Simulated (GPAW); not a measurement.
# AlWO4 (Cmmm): the O K absorption edge, part 3 of 4

What does one-electron theory with a core hole give for the O K edge of AlWO4 (Cmmm)?

GPAW 26.7.0; X-ray absorption from dipole matrix elements to empty bands, plane-wave PAW LDA.

So far. Step 4 (Spectrum without a core hole, O atom 5): Main maxima below 24 eV (height): 0.9 eV (1.70) and 12.2 eV (2.94). 

## (6) Spectrum with XCH, O atom 3

The holes are 6.6 Å apart. In GPAW the data set carries the hole's charge, so charge=0 means a charged cell and charge=-1 a neutral one. The excited electron is kept in the cell, where it fills the lowest empty states and screens the hole. After the field has converged, empty bands are computed with the density fixed and the dipole matrix elements are summed.

File xas.py:

```python
import numpy as np
from ase import Atoms
from ase.parallel import parprint, paropen
from gpaw import GPAW, PW, FermiDirac, Mixer, MixerDif, setup_paths
from gpaw.test import gen
setup_paths.insert(0, '.')
gen('O', name='fch1s', xcname='LDA', corehole=(1, 0, 1), write_xml=True)
from gpaw.mpi import world
world.barrier()

atoms = Atoms('W5Al5O20',
    cell=[[0, 6.64345056, 0],
     [-6.34346862, 0, 2.82216346],
     [3.17173431, -3.32172528, 5.64432692]],
    scaled_positions=[[0.1, 0.1, 0.2],
     [0.3, 0.3, 0.6],
     [0.7, 0.7, 0.4],
     [0.5, 0.5, 0],
     [0.9, 0.9, 0.8],
     [0.1, 0.6, 0.2],
     [0.3, 0.8, 0.6],
     [0.7, 0.2, 0.4],
     [0.5, 0, 0],
     [0.9, 0.4, 0.8],
     [0.38470739, 0.6, 0.2],
     [0.58470739, 0.8, 0.6],
     [0.98470739, 0.2, 0.4],
     [0.78470739, 0, 0],
     [0.18470739, 0.4, 0.8],
     [0.81529261, 0.6, 0.2],
     [0.01529261, 0.8, 0.6],
     [0.41529261, 0.2, 0.4],
     [0.21529261, 0, 0],
     [0.61529261, 0.4, 0.8],
     [0.23965927, 0.54136292, 0.47931854],
     [0.43965927, 0.74136292, 0.87931854],
     [0.83965927, 0.14136292, 0.67931854],
     [0.63965927, 0.94136292, 0.27931854],
     [0.03965927, 0.34136292, 0.07931854],
     [0.16034073, 0.85863708, 0.32068146],
     [0.36034073, 0.05863708, 0.72068146],
     [0.76034073, 0.45863708, 0.52068146],
     [0.56034073, 0.25863708, 0.12068146],
     [0.96034073, 0.65863708, 0.92068146]],
    pbc=True)
atoms.calc = calc = GPAW(legacy_gpaw=True, mode=PW(500), xc='LDA', setups={10: 'fch1s'},
    kpts={'size': (3, 3, 3), 'gamma': True}, occupations=FermiDirac(0.1),
    charge=-1, mixer=Mixer(0.1, 5, 50), maxiter=150,
    convergence={'density': 0.0001}, txt='scf.txt')
energy = atoms.get_potential_energy() + calc.get_reference_energy()
ef = calc.get_fermi_level()
out = dict(energy=energy, fermi=ef, forces=atoms.get_forces().tolist())
parprint(f'all-electron energy {energy:.4f} eV, Fermi level {ef:.4f} eV')
ev = np.array([[calc.get_eigenvalues(k, s) for k in range(len(calc.get_ibz_k_points()))] for s in range(calc.get_number_of_spins())])
out['homo'], out['lumo'], out['counts'] = ev[ev < ef].max(), ev[ev > ef].min(), sorted(set((ev < ef).sum((0, 2)).tolist()))
out['filled'] = (ev[:, 0] < ef).sum(1).tolist()

from ase.units import Ha
from gpaw.xas import dipole_matrix_elements
nb = int(calc.get_number_of_electrons() / 2) + 204
top, nb = nb, nb + 8 + nb // 12
nscf = calc.fixed_density(kpts={'size': (4, 3, 4), 'gamma': True}, nbands=nb,
    convergence={'bands': top, 'eigenstates': 1e-5}, maxiter=60, txt='nscf.txt')
cell = atoms.cell.array
ops = [cell.T @ U.T @ np.linalg.inv(cell.T) for U in nscf.wfs.kd.symmetry.op_scc]
E = np.arange(-6, 34, 0.1)
fwhm = np.interp(E, [4, 25], [0.9, 3.5])
Y, X, zero, highest = 0, 0, 1e9, 1e9
for spin in range(nscf.get_number_of_spins()):
    wfs = nscf.wfs
    A = dipole_matrix_elements(wfs.setups[10])
    eps = np.zeros((wfs.kd.nibzkpts, nb))
    d = np.zeros((3, A.shape[1], wfs.kd.nibzkpts, nb), complex)
    for kpt in wfs.kpt_u:
        if kpt.s == spin and 10 in kpt.P_ani:
            eps[kpt.k] = kpt.eps_n * Ha
            d[:, :, kpt.k] = (kpt.weight * wfs.nspins / 2) ** 0.5 * np.inner(A, kpt.P_ani[10])
    world.sum(eps)
    world.sum(d)
    T = np.einsum('amkn,bmkn->abkn', d, d.conj()).real
    T = sum(np.einsum('ai,ijkn,bj->abkn', R, T, R) for R in ops) / len(ops)
    empty = eps > ef
    zero, highest = min(zero, eps[empty].min()), min(highest, eps[:, top - 1].min())
    lines = [(eps, T, empty)] if spin == 0 else lines + [(eps, T, empty)]
for eps, T, empty in lines:
    f = np.einsum('aakn->akn', T).reshape(3, -1)
    x = eps.ravel() - zero
    w = np.interp(x, E, fwhm) / 2.35482
    g = np.exp(-0.5 * ((E[:, None] - x) / w) ** 2) / (w * (2 * np.pi) ** 0.5)
    Y = Y + (f * empty.ravel()) @ g.T
    X = X + (f * ~empty.ravel()) @ g.T
out.update(E=E.round(2).tolist(), xas=Y.tolist(), xes=X.tolist(), zero=zero, valid=highest - zero, nk=len(eps), nb=nb)
for i in range(0, len(E), 10):
    parprint(f'{E[i]:7.2f}', *(f'{v:10.3e}' for v in Y[:, i]))
import json
with paropen('out.json', 'w') as f:
    json.dump(out, f)
```

Run with:

```
$ OMP_NUM_THREADS=1 mpirun -n 4 gpaw python xas.py
```

Numbers of over 12 decimals in the logs are rounded to 6 here.

Output:

```text
Input parameters:
  charge: -1
  convergence: {density: 0.0001}
  kpts: {gamma: True,
         size: (3, 3, 3)}
  maxiter: 150
  mixer: {backend: pulay,
          beta: 0.1,
          method: separate,
          nmaxold: 5,
          weight: 50}
  mode: {ecut: 500.0,
         name: pw}
  occupations: {fixmagmom: False,
                name: fermi-dirac,
                width: 0.1}
  setups: {10: fch1s}

Initialize ...

[... PAW data sets ...]

Reference energy: -2265480.132247  # eV

Spin-paired calculation

[... convergence settings ...]
Symmetries present (total): 1
  [... symmetry matrices ...]

27 k-points: 3 x 3 x 3 Monkhorst-Pack grid
14 k-points in the irreducible part of the Brillouin zone
       k-points in crystal coordinates                weights
   0:     0.00000000    0.00000000    0.00000000          1/27
   1:     0.00000000    0.00000000    0.33333333          2/27
   2:     0.00000000    0.33333333   -0.33333333          2/27
   3:     0.00000000    0.33333333    0.00000000          2/27
   4:     0.00000000    0.33333333    0.33333333          2/27
   5:     0.33333333   -0.33333333   -0.33333333          2/27
   6:     0.33333333   -0.33333333    0.00000000          2/27
   7:     0.33333333   -0.33333333    0.33333333          2/27
   8:     0.33333333    0.00000000   -0.33333333          2/27
   9:     0.33333333    0.00000000    0.00000000          2/27
          ...
  13:     0.33333333    0.33333333    0.33333333          2/27

Wave functions: Plane wave expansion
  Cutoff energy: 500.000 eV
  Number of coefficients (min, max): 7526, 7562
  Pulay-stress correction: 0.000000 eV/Ang^3 (de/decut=0.000000)
  Using FFTW library
  Wavefunction extrapolation:
    Improved wavefunction reuse through dual PAW basis

Occupation numbers: Fermi-Dirac:
  width: 0.1000  # eV

Eigensolver
   Davidson(niter=2)

Densities:
  Coarse grid: 35*36*40 grid
  Fine grid: 70*72*80 grid
  Total Charge: 0.000000

Density mixing:
  Method: separate
  Backend: pulay
  Linear mixing parameter: 0.1
  old densities: 5
  Width of damping distribution: 1.1
  Damping of long wavelength oscillations: 50

[... Hamiltonian set-up ...]
Number of atoms: 30
Number of atomic orbitals: 165
Number of bands in calculation: 128
Number of valence electrons: 206
Bands to converge: occupied

... initialized

Initializing position-dependent things.

Density initialized from atomic densities
Creating initial wave functions:
  128 bands from LCAO basis set

               W    O

                O      Al
              O       O
          O  AlWO   O   O O
            O       O  Al
          O   O O    W    O
             AlW    O O
                        O
                O    W Al
                      O

Atomic positions and initial magnetic moments

Positions:
   0 W     -0.000000    0.000000    1.411082    ( 0.0000,  0.0000,  0.0000)
   1 W      0.000000   -0.000000    4.233245    ( 0.0000,  0.0000,  0.0000)
   2 W     -3.171734    3.321725    4.233245    ( 0.0000,  0.0000,  0.0000)
   3 W     -3.171734    3.321725    1.411082    ( 0.0000,  0.0000,  0.0000)
   4 W     -3.171734    3.321725    7.055409    ( 0.0000,  0.0000,  0.0000)
   5 Al    -3.171734    0.000000    2.822163    ( 0.0000,  0.0000,  0.0000)
   6 Al    -3.171734   -0.000000    5.644327    ( 0.0000,  0.0000,  0.0000)
[...]
27 O     -1.257887    3.321725    4.233245    ( 0.0000,  0.0000,  0.0000)
  28 O     -1.257887    3.321725    1.411082    ( 0.0000,  0.0000,  0.0000)
  29 O     -1.257887    3.321725    7.055409    ( 0.0000,  0.0000,  0.0000)

Unit cell:
           periodic     x           y           z      points  spacing
  1. axis:    yes    0.000000    6.643451    0.000000    35     0.1687
  2. axis:    yes   -6.343469    0.000000    2.822163    36     0.1920
  3. axis:    yes    3.171734   -3.321725    5.644327    40     0.1612

  Lengths:   6.643451   6.942925   7.276825
  Angles:   94.757864 117.160202  90.000000

Effective grid spacing dv^(1/3) = 0.1807

iter:   1  -324.672216
iter:   2  -304.074476   -0.84  -0.88
iter:   3  -290.778075   -0.60  -1.01
iter:   4  -289.520419   -1.52  -1.27
iter:   5  -289.106034   -2.06  -1.39
iter:   6  -289.088696   -1.86  -1.49
iter:   7  -288.814824   -2.35  -1.80
iter:   8  -288.694582   -2.74  -2.15
iter:   9  -288.689727   -3.61  -2.54
iter:  10  -288.685876c  -4.55  -2.75
iter:  11  -288.684004c  -4.40  -2.93
iter:  12  -288.683665c  -5.01  -3.24
iter:  13  -288.683331c  -5.78  -3.50
iter:  14  -288.683293c  -5.84  -3.70
iter:  15  -288.683319c  -6.54  -3.88
iter:  16  -288.683343c  -6.92  -4.09c
iter:  17  -288.683329c  -7.25  -4.26c
iter:  18  -288.683329c  -8.42c -4.51c

Converged after 18 iterations.

Dipole moment: (-0.236032, 0.058383, -0.294949) |e|*Ang

Energy contributions relative to reference atoms: (reference = -2265480.132247)

Kinetic:       +187.757222
Potential:     -200.731346
External:        +0.000000
XC:            -275.737346
Entropy (-ST):   -0.223709
Local:           +0.139995
SIC:             +0.000000
--------------------------
Free energy:   -288.795184
Extrapolated:  -288.683329

Showing only first 2 kpts
 Kpt  Band  Eigenvalues  Occupancy
  0   101      8.27900    1.98664
  0   102      8.36885    1.96750
  0   103      9.02614    0.15603
  0   104      9.25220    0.01749

  1   101      7.64496    1.99998
  1   102      8.74790    1.15514
  1   103      8.94047    0.33235
[...]
Fermi level: 8.77918

No gap
No difference between direct/indirect transitions

Forces in eV/Ang:
  0 W     0.00007   -0.15515    0.00003
  1 W     0.41499   -0.07058    0.05624
  2 W    -0.00764    2.95924    2.14843
  3 W     0.00750    2.95924   -2.14845
  4 W    -0.41494   -0.07057   -0.05624
  5 Al   -0.00012   -2.10932    0.00012
  6 Al   -0.03469   -0.06892    0.14486
[...]
27 O    -0.56728   -0.28509   -0.21082
 28 O    -0.56781   -0.27558    0.22155
 29 O    -0.05668    0.33585    0.32031
Scalar-relativistic atomic LDA calculation for O (Oxygen, Z=8)
Core hole in 1s state (1s occupation: 1.0)
300 radial gridpoints.
|------------------------------------------------|
|------------------------------------------------|
[... the atom generator's iteration count ...]

Energy contributions:
-------------------------
Kinetic:      +54.046737
XC:            -5.876031
Potential:   -102.458324
-------------------------
Total:        -54.287618

state      eigenvalue         ekin         rmax
-----------------------------------------------
1s^1.0 :   -21.731873    30.611423        0.127
2s^2.0 :    -1.594915     4.066245        0.801
2p^4.0 :    -1.067100     3.825706        0.682
-----------------------------------------------
(units: Bohr and Hartree)

Generating PAW setup
Kinetic energy of the core from tauc = 30.636371
Cutoffs:
rc(s)=1.300
rc(p)=1.130
rc(d)=1.170
rc(vbar)=1.300
rc(comp)=1.260
rc(nct)=1.300

Kinetic energy of the core states: 30.611423
Charge: 1.0
Core electrons: 1.0
Valence electrons: 6.0
Pseudo-core charge: 0.000198
Shape function alpha=6.299
Pseudo-electron charge 5.280306
state    eigenvalue         norm
--------------------------------
2s(2) :    -1.594915     1.065643
*s    :    -0.594915
2p(4) :    -1.067100     0.787205
*p    :    -0.067100
*d    :     0.000000
--------------------------------

Diagonalizing with gridspacing h=0.050

state   all-electron     PAW
-------------------------------
2s:      -1.594915    -1.596334
2p:      -1.067100    -1.073375
*d:                   -0.060686
*f:                   -0.013559
-------------------------------
all-electron energy -2265768.8156 eV, Fermi level 8.7792 eV
[...]
31.00  6.687e-05  8.064e-05  7.922e-05
  32.00  7.340e-05  8.810e-05  9.978e-05
  33.00  7.506e-05  8.251e-05  1.067e-04
```

Run time: 14 min. Hardware: 4 MPI ranks of Arm Neoverse V2, shared host; peak memory 1 GiB; 55 min of CPU time.

The O K spectrum, O atom 3, excited-electron core hole (neutral cell) (energy from the lowest empty level; intensity scaled to a mean of 1 over the first 20 eV; polarised curves are means over the symmetry-equivalent atoms):

| E (eV) | isotropic | ε ∥ x | ε ∥ y | ε ∥ z |
| --- | --- | --- | --- | --- |
| -2.0 | 0.00 | 0.00 | 0.00 | 0.00 |
| -0.5 | 0.11 | 0.27 | 0.04 | 0.03 |
| 1.0 | 0.69 | 1.11 | 0.45 | 0.53 |
| 2.5 | 0.33 | 0.12 | 0.11 | 0.76 |
| 4.0 | 2.05 | 0.03 | 2.52 | 3.60 |
| 5.5 | 0.79 | 0.14 | 1.32 | 0.91 |
| 7.0 | 1.17 | 1.18 | 1.80 | 0.54 |
| 8.5 | 1.70 | 1.30 | 2.85 | 0.94 |
| 10.0 | 2.04 | 1.85 | 1.98 | 2.28 |
| 11.5 | 1.94 | 1.65 | 2.27 | 1.91 |
| 13.0 | 0.78 | 0.54 | 0.88 | 0.92 |
| 14.5 | 0.54 | 0.55 | 0.23 | 0.85 |
| 16.0 | 0.41 | 0.52 | 0.22 | 0.49 |
| 17.5 | 0.43 | 0.46 | 0.41 | 0.41 |
| 19.0 | 0.57 | 0.75 | 0.59 | 0.38 |
| 20.5 | 0.62 | 0.96 | 0.47 | 0.42 |
| 22.0 | 0.58 | 0.95 | 0.40 | 0.39 |
| 23.5 | 0.52 | 0.67 | 0.53 | 0.35 |
| 25.0 | 0.50 | 0.41 | 0.75 | 0.34 |
| 26.5 | 0.55 | 0.40 | 0.89 | 0.35 |
| 28.0 | 0.62 | 0.57 | 0.86 | 0.42 |
| 29.5 | 0.82 | 0.83 | 0.94 | 0.70 |
| 31.0 | 1.18 | 1.04 | 1.26 | 1.23 |

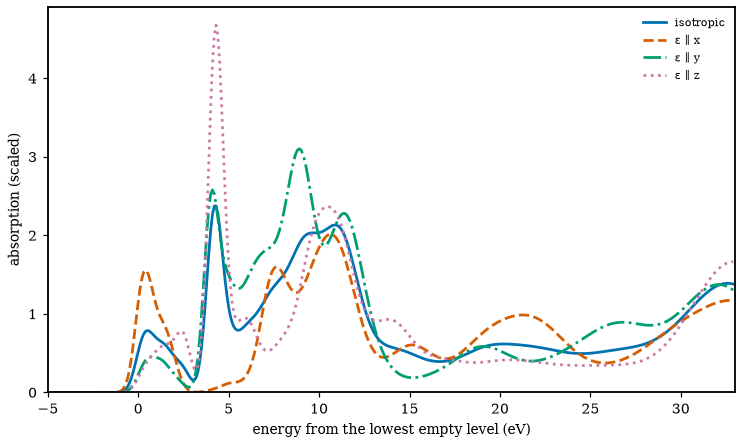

The O K edge, O atom 3, excited-electron core hole (neutral cell): main maxima at 0.5, 4.3 and 10.9 eV.

Main maxima below 24 eV (height): 0.5 eV (0.79), 4.3 eV (2.38), 10.9 eV (2.13) and 20.2 eV (0.62). 

The total-energy difference is 534.71 eV. One term is added: -8.83 eV, since the hole is spin-paired here and a spin-polarised one costs that much less in the free atom (computed apart). The photon energy is then 525.88 eV. The functional leaves an error in such absolute values: in the free atom LDA prices this hole 4.1 eV below PBE (computed apart), and PBE is itself good to a few eV.

## (7) Spectrum with XCH, O atom 5

The holes are 6.6 Å apart. The excited electron is kept in the cell, where it fills the lowest empty states and screens the hole. After the field has converged, empty bands are computed with the density fixed and the dipole matrix elements are summed.

Changes to xas.py since step 6:

```diff
@@ -45,3 +45,3 @@
     pbc=True)
-atoms.calc = calc = GPAW(legacy_gpaw=True, mode=PW(500), xc='LDA', setups={10: 'fch1s'},
+atoms.calc = calc = GPAW(legacy_gpaw=True, mode=PW(500), xc='LDA', setups={20: 'fch1s'},
     kpts={'size': (3, 3, 3), 'gamma': True}, occupations=FermiDirac(0.1),
@@ -70,3 +70,3 @@
     wfs = nscf.wfs
-    A = dipole_matrix_elements(wfs.setups[10])
+    A = dipole_matrix_elements(wfs.setups[20])
     eps = np.zeros((wfs.kd.nibzkpts, nb))
@@ -74,5 +74,5 @@
     for kpt in wfs.kpt_u:
-        if kpt.s == spin and 10 in kpt.P_ani:
+        if kpt.s == spin and 20 in kpt.P_ani:
             eps[kpt.k] = kpt.eps_n * Ha
-            d[:, :, kpt.k] = (kpt.weight * wfs.nspins / 2) ** 0.5 * np.inner(A, kpt.P_ani[10])
+            d[:, :, kpt.k] = (kpt.weight * wfs.nspins / 2) ** 0.5 * np.inner(A, kpt.P_ani[20])
     world.sum(eps)
```

Output:

```text
Input parameters:
  charge: -1
  convergence: {density: 0.0001}
  kpts: {gamma: True,
         size: (3, 3, 3)}
  maxiter: 150
  mixer: {backend: pulay,
          beta: 0.1,
          method: separate,
          nmaxold: 5,
          weight: 50}
  mode: {ecut: 500.0,
         name: pw}
  occupations: {fixmagmom: False,
                name: fermi-dirac,
                width: 0.1}
  setups: {20: fch1s}

Initialize ...

[...]
warnings.warn('Using symmetrized grid: ({},{},{}).\n'.format(*N_c))
<dir> UserWarning: Using symmetrized grid: (40,36,40).

  warnings.warn('Using symmetrized grid: ({},{},{}).\n'.format(*N_c))
<dir> UserWarning: Using symmetrized grid: (40,36,40).

  warnings.warn('Using symmetrized grid: ({},{},{}).\n'.format(*N_c))
all-electron energy -2265768.7298 eV, Fermi level 8.8691 eV
[...]
32.00  4.671e-05  4.468e-05  5.216e-05
  33.00  5.975e-05  4.896e-05  5.348e-05
[key lines of the parts left out:]
Converged after 18 iterations.
Dipole moment: (-0.085034, -0.476586, 0.017270) |e|*Ang
Free energy:   -288.724623
Fermi level: 8.86910
```

The job ended after 9.8 min (4 MPI ranks; peak memory 0.85 GiB).

The O K spectrum, O atom 5, excited-electron core hole (neutral cell) (energy from the lowest empty level; intensity scaled to a mean of 1 over the first 20 eV; polarised curves are means over the symmetry-equivalent atoms):

| E (eV) | isotropic | ε ∥ x | ε ∥ y | ε ∥ z |
| --- | --- | --- | --- | --- |
| -2.0 | 0.00 | 0.00 | 0.00 | 0.00 |
| -0.5 | 0.10 | 0.00 | 0.15 | 0.15 |
| 1.0 | 0.65 | 0.03 | 1.02 | 0.92 |
| 2.5 | 0.03 | 0.03 | 0.05 | 0.01 |
| 4.0 | 0.22 | 0.43 | 0.13 | 0.11 |
| 5.5 | 1.22 | 2.41 | 0.36 | 0.89 |
| 7.0 | 1.69 | 1.39 | 0.41 | 3.27 |
| 8.5 | 2.78 | 3.17 | 2.36 | 2.83 |
| 10.0 | 2.42 | 3.53 | 2.17 | 1.57 |
| 11.5 | 1.72 | 1.65 | 1.74 | 1.77 |
| 13.0 | 0.82 | 1.22 | 0.58 | 0.67 |
| 14.5 | 0.41 | 0.56 | 0.34 | 0.34 |
| 16.0 | 0.24 | 0.24 | 0.32 | 0.17 |
| 17.5 | 0.30 | 0.23 | 0.42 | 0.25 |
| 19.0 | 0.49 | 0.35 | 0.60 | 0.52 |
| 20.5 | 0.56 | 0.39 | 0.60 | 0.67 |
| 22.0 | 0.57 | 0.44 | 0.55 | 0.72 |
| 23.5 | 0.72 | 0.55 | 0.71 | 0.91 |
| 25.0 | 0.88 | 0.61 | 0.92 | 1.10 |
| 26.5 | 0.83 | 0.55 | 0.95 | 1.00 |
| 28.0 | 0.69 | 0.46 | 0.78 | 0.83 |
| 29.5 | 0.61 | 0.46 | 0.59 | 0.79 |
| 31.0 | 0.66 | 0.58 | 0.60 | 0.79 |

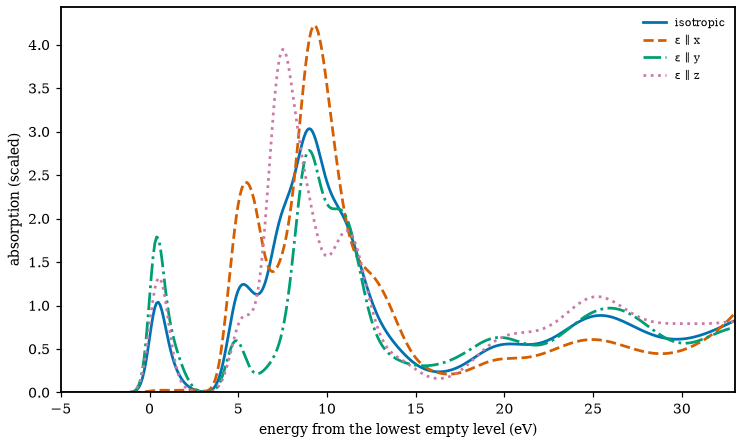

The O K edge, O atom 5, excited-electron core hole (neutral cell): main maxima at 0.5, 5.3 and 9.0 eV.

Main maxima below 24 eV (height): 0.5 eV (1.04), 5.3 eV (1.24) and 9.0 eV (3.04). 

The total-energy difference is 534.80 eV. With the free-atom term of -8.83 eV for this edge, the photon energy is 525.97 eV.

(Part 3 of 4 ends here.)

[Banner, clock and machine lines of the logs are left out without a mark of their own.]

[Logs are printed without paths, hosts, clocks, repeated set-up lines and the standing remarks that a program may print on its own settings, such as how far it seeks lower states.]

[Hosts, paths, dates, database ids (printed as entryN), source tags and the programs' standing remarks are cut or masked in the printed files.]

[Lists of maxima count a maximum above −3 eV only where it reaches 4 % of the highest in the window and stands out from its surroundings by 2 % of it (1.5 % where it reaches 55 %); shoulders and weaker maxima are passed over, and of the rest the first, up to two pre-edge ones and the few strongest are named.]
